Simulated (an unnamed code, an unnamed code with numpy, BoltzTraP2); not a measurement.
# Band extrema and thermoelectric coefficients of ZnCdS2, part 4 of 4

Wanted: the gap, valleys, effective masses and constant-relaxation-time transport of ZnCdS2.

unnamed code; DFT PBEsol, scalar-relativistic, plane waves, PAW.

So far, gap on the ground-state mesh (eV): step 2 (a first look on a coarse mesh) 1.29; step 3 (relaxing the structure) 1.38; step 4 (tighter thresholds) 1.38; step 6 (effective masses) 1.38. Also hole density-of-states mass at 300 K (m_e): step 7 (transport from the interpolated bands) 1.47.

**8. BoltzTraP2**

A public code on the same bands checks the own sums.

This step: DFT PBEsol, scalar-relativistic, plane waves, PAW; rigid bands, constant relaxation time (BoltzTraP2 26.3.1).

The run is started by

```console
$ btp2 -vv -n 2 interpolate -m 5 -e -0.2 -E 0.2 boltztrap.boltztrap
$ btp2 -vv -n 2 integrate interpolation.bt2 200:900:200
```

Numbers of over 12 decimals in the logs are rounded to 6 here.

The program printed:

```text
[... loader messages cut ...]
INFO    │ successfully loaded a VASP calculation
INFO    │ Fermi energy: 0.269218
INFO    │ Number of independent second-order linear response tensors: 2
INFO    │ Nvalence (before BANDANA) = 44.0
INFO    │ BANDANA output
INFO    │ 16 0.054018 0.147523 True
INFO    │ 17 0.064890 0.176354 True
INFO    │ 18 0.134136 0.202219 True
INFO    │ 19 0.141440 0.237403 True
INFO    │ 20 0.147074 0.243924 True
INFO    │ 21 0.152476 0.243924 True
INFO    │ 22 0.294511 0.441018 True
INFO    │ 23 0.354859 0.441018 True
INFO    │ 24 0.382504 0.478026 True
INFO    │ 25 0.404294 0.496197 True
INFO    │ Nvalence (after BANDANA chops off low and high lying bands) = 12.0
INFO    │ there are 216 irreducible k points in the input
INFO    │ 1080 irreducible k points have been requested
INFO    │ 16 unique rotations
INFO    │ 17280 total k points in the sphere
INFO    │ 1311 irreducible k points have been generated
INFO    │ the interpolation took 0.154 s
INFO    │ about to save the results to <dir>
INFO    │ saving the results took 0.0584 s
INFO    │ successfully loaded a BT2 calculation
INFO    │ Fermi energy: 0.269218
INFO    │ sucessfully loaded interpolation.bt2
INFO    │ rebuilding the bands took 0.278 s
INFO    │ computing the DOS took 0.174 s
INFO    │ smoothing the DOS took 0.000888 s
INFO    │ Temperatures: [200. 400. 600. 800.]
INFO    │ Fermi level from DFT: 0.269218
INFO    │ Refined Fermi level: 0.269091
INFO    │ Intrinsic chemical potential for each T: [0.26909078 0.26909078 0.26909078 0.26909078]
INFO    │ Chemical potentials: [0.07758801 0.07790454 0.07822107 ... 0.4723053  0.47262183 0.47293837]
INFO    │ computing the FD moments took 0.653 s
INFO    │ trace output file: interpolation.trace
INFO    │ conductivity/seebeck output file: interpolation.condtens
INFO    │ Hall coefficient output file: interpolation.halltens
INFO    │ JSON output file: interpolation.btj
```

It took 5.2 s on 2 threads of Arm Neoverse V2, shared host; peak memory 0.52 GiB; 5.5 s of CPU time.

Resolved: 1.6 or more steps of the interpolation mesh to the thermal or Fermi wavevector, and some 400 points in the thermal shell; interpolated between the rows of .condtens and .halltens to the stated doping; y agrees with x. Transport, by row, the first 40 of 48 rows:

```csv
T (K),"doping (cm^-3, + holes)",mu - E_VBM (eV),S x (uV/K),S z (uV/K),sigma/tau x (1/(Ω m s)),sigma/tau z (1/(Ω m s)),kappa_e/tau x (W/(m K s)),kappa_e/tau z (W/(m K s)),"R_H xyz, B along z (cm³/C)",resolved by the mesh
200,-1.00e21,2.602,14.1,9.2,7.12e19,6.03e19,2.43e14,2.75e14,-0.00478,no
200,-3.00e20,2.103,18.2,26.8,2.22e19,2.18e19,1.37e14,1.30e14,-0.0229,no
200,-1.00e20,1.794,6.4,-2.1,1.28e19,1.32e19,5.77e13,5.53e13,-0.0621,no
200,-3.00e19,1.595,-43.7,-45.2,6.35e18,6.26e18,1.71e13,1.57e13,-0.151,no
200,-1.00e19,1.484,-32.2,-31.7,1.77e18,1.65e18,6.75e12,6.38e12,-0.615,no
200,-1.00e18,1.39,-229.3,-228.2,1.83e17,1.74e17,4.74e11,4.43e11,-6.54,no
200,1.00e18,0.0545,512.9,470.1,3.35e16,3.70e16,1.23e11,1.32e11,6.1,no
200,1.00e19,0.0122,315.5,273.5,3.48e17,3.68e17,1.24e12,1.38e12,0.627,no
200,3.00e19,-0.0123,220.6,185.8,1.13e18,1.07e18,3.87e12,4.38e12,0.215,no
200,1.00e20,-0.05,114.3,115.9,4.14e18,3.20e18,1.53e13,1.55e13,0.0586,no
200,3.00e20,-0.1047,67.6,74.5,1.01e19,8.90e18,5.18e13,4.77e13,0.0123,no
200,1.00e21,-0.1988,43.2,55.6,2.96e19,3.06e19,1.44e14,1.58e14,0.00333,no
400,-1.00e21,2.601,-5.5,1.7,6.07e19,5.88e19,5.12e14,5.77e14,-0.00543,yes
400,-3.00e20,2.102,-15.2,-6.3,2.54e19,2.46e19,2.76e14,2.72e14,-0.0213,no
400,-1.00e20,1.793,-25.5,-28.8,1.24e19,1.22e19,1.15e14,1.03e14,-0.0619,no
400,-3.00e19,1.587,-65,-63.3,4.91e18,4.72e18,3.52e13,3.27e13,-0.192,no
400,-1.00e19,1.477,-112.7,-114.5,1.63e18,1.54e18,1.52e13,1.44e13,-0.647,no
400,-1.00e18,1.355,-290.4,-290,1.77e17,1.67e17,1.20e12,1.14e12,-6.42,no
400,1.00e18,0.1463,589.8,586.2,3.62e16,3.31e16,2.75e11,3.05e11,5.45,yes
400,1.00e19,0.0654,391.9,390,3.64e17,3.29e17,2.78e12,3.07e12,0.543,yes
400,3.00e19,0.0243,298.4,300.3,1.10e18,9.76e17,8.54e12,9.24e12,0.178,yes
400,1.00e20,-0.0277,201.2,212.4,3.61e18,3.16e18,3.01e13,3.07e13,0.05,yes
400,3.00e20,-0.0903,133.2,149.7,9.98e18,9.26e18,9.25e13,8.90e13,0.0135,no
400,1.00e21,-0.1915,84.7,90.8,2.96e19,3.15e19,2.81e14,2.75e14,0.00356,yes
600,-1.00e21,2.597,-16.7,-11.5,5.79e19,5.88e19,8.22e14,8.74e14,-0.00556,yes
600,-3.00e20,2.099,-28.1,-24.7,2.62e19,2.56e19,3.94e14,4.00e14,-0.0208,no
600,-1.00e20,1.787,-48.6,-49,1.21e19,1.16e19,1.64e14,1.53e14,-0.0621,no
600,-3.00e19,1.576,-94,-92.9,4.49e18,4.27e18,5.48e13,5.18e13,-0.206,no
600,-1.00e19,1.459,-160.7,-161.6,1.60e18,1.52e18,1.97e13,1.86e13,-0.635,no
600,-1.00e18,1.306,-341.4,-341.8,1.69e17,1.60e17,1.85e12,1.76e12,-6.39,no
600,1.00e18,0.2564,654.3,664,3.41e16,3.18e16,4.27e11,4.33e11,4.78,yes
600,1.00e19,0.1363,456.7,466.8,3.41e17,3.17e17,4.30e12,4.34e12,0.475,yes
600,3.00e19,0.0774,363.6,374.6,1.02e18,9.48e17,1.30e13,1.30e13,0.157,yes
600,1.00e20,0.0078,265.6,278.5,3.34e18,3.13e18,4.36e13,4.25e13,0.045,yes
600,3.00e20,-0.0673,187.3,200.1,9.60e18,9.31e18,1.30e14,1.23e14,0.0135,yes
600,1.00e21,-0.179,121.6,124,2.95e19,3.09e19,4.06e14,3.87e14,0.00368,yes
800,-1.00e21,2.59,-25.5,-23.3,5.71e19,5.87e19,1.14e15,1.18e15,-0.0056,yes
800,-3.00e20,2.092,-38.4,-39.3,2.63e19,2.58e19,5.07e14,5.10e14,-0.0207,no
800,-1.00e20,1.778,-66.6,-67.5,1.18e19,1.13e19,2.10e14,2.02e14,-0.0627,no
800,-3.00e19,1.562,-121.7,-121.4,4.28e18,4.07e18,6.99e13,6.67e13,-0.21,no
```

Where its mesh resolves the carriers it lies within 1 µV/K of the own sums, in the mean over directions.

**9. Transport again, with the gap or the interpolation changed**

Another number of star functions tests whether the interpolation has settled.

This step: DFT PBEsol, scalar-relativistic, plane waves, PAW (unnamed code with numpy post-processing).

Numbers from this step:

```yaml
hole_density_of_states_mass_at_300_k: 1.48 m_e, all valleys
electron_density_of_states_mass_at_300_k: 0.148 m_e, all valleys; rough where light
```

Mean of the diagonal. Seebeck coefficient against n-type doping:

```
n-type doping (cm^-3)  300 K (μV/K)  600 K (μV/K)  900 K (μV/K)
               1.0e17             -             -          -592
               1.0e18             -             -          -397
               3.0e18             -             -          -305
               1.0e19             -             -          -209
               3.0e19             -             -             -
               1.0e20             -             -         -75.1
               3.0e20             -         -30.4         -44.9
               1.0e21          -4.3             -             -
```

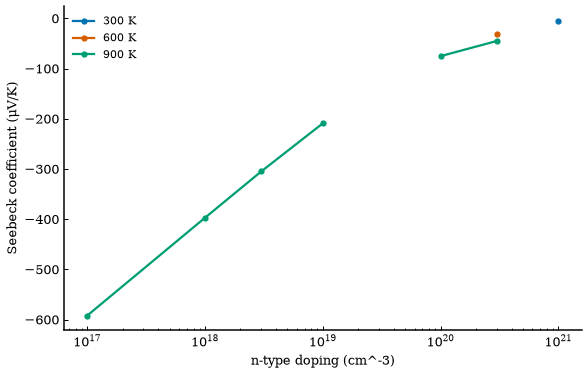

Seebeck coefficient, plotted against n-type doping.

Mean of the diagonal. Table of Seebeck coefficient by p-type doping:

```
p-type doping (cm^-3)  300 K (μV/K)  600 K (μV/K)  900 K (μV/K)
               1.0e17           743           855           878
               1.0e18           545           656           727
               3.0e18           450           562           633
               1.0e19           347           459           530
               3.0e19           255           366           436
               1.0e20             -           269           336
               3.0e20           104           190           249
               1.0e21          66.8           122           166
```

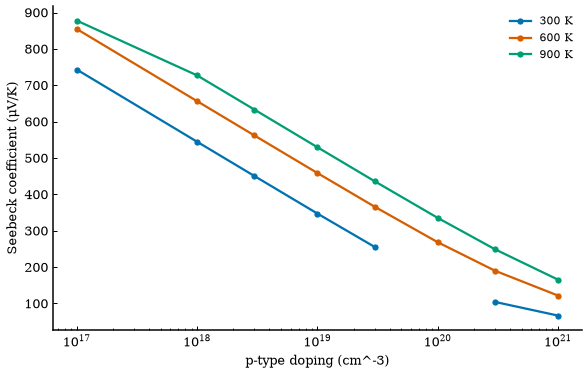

Seebeck coefficient, plotted against p-type doping.

Settings: bands on 14×14×10 points, 313 star functions (1 a point), sums on 48×48×33; no shift of the gap.

For p-type 1e18 cm⁻³ at 900 K the Seebeck coefficient goes from 728 to 727 µV/K.

**10. What came out**

| Property | Result |
| --- | --- |
| gap | 1.377 eV, direct |
| valence-band maximum | Γ |
| conduction-band minimum | Γ |
| electron masses (mₑ) | 0.136, 0.136, 0.149 |
| hole masses along [100], from the top branch down (mₑ) | 3.48, 0.126 |
| hole masses along [001], from the top branch down (mₑ) | 0.718, 0.718 |
| Seebeck coefficient at 300 K, p-type 1e19 cm⁻³ (x, y, z) | 349, 349, 339 µV/K |

ZnCdS2 has a direct gap of 1.38 eV at this level, from Γ to Γ, with conductivity masses of 0.14 mₑ (from the curvature) for electrons and 0.78 mₑ (thermal average) for holes. The conduction valley is nearly isotropic. The valence top is 2-fold degenerate, so holes have several branches whose masses depend on direction. At 1e20 cm⁻³ and 300 K the power factor over τ is larger for holes, by a factor of 12; equal relaxation times are assumed, which favours heavy bands. BoltzTraP2 and the finer own interpolation differ by 0 µV/K in the median over 6 shared points, 0 at most. In a two-band k·p picture mₑ/m* = 1 + E_P/E_g, which gives a Kane energy of 8 eV: the mass scales with the gap, so a level that opens the gap makes the electrons heavier. Between 1e17 and 1e18 cm⁻³ the Seebeck coefficient of holes falls by 198 µV/K, the (k/e) ln 10 = 198 µV/K a decade of a non-degenerate gas. Semilocal functionals usually give gaps that are too small, and light masses that are too light along with them. Spin–orbit coupling is left out, which can shift and split bands of the heavier elements.

[Launcher and loader lines and one remark on files are left out of these logs.]

[Logs are printed without paths, hosts, clocks, repeated set-up lines and the standing remarks that a program may print on its own settings, such as how far it seeks lower states.]

[Hosts, paths, dates, database ids (printed as entryN), source tags and the programs' standing remarks are cut or masked in the printed files.]
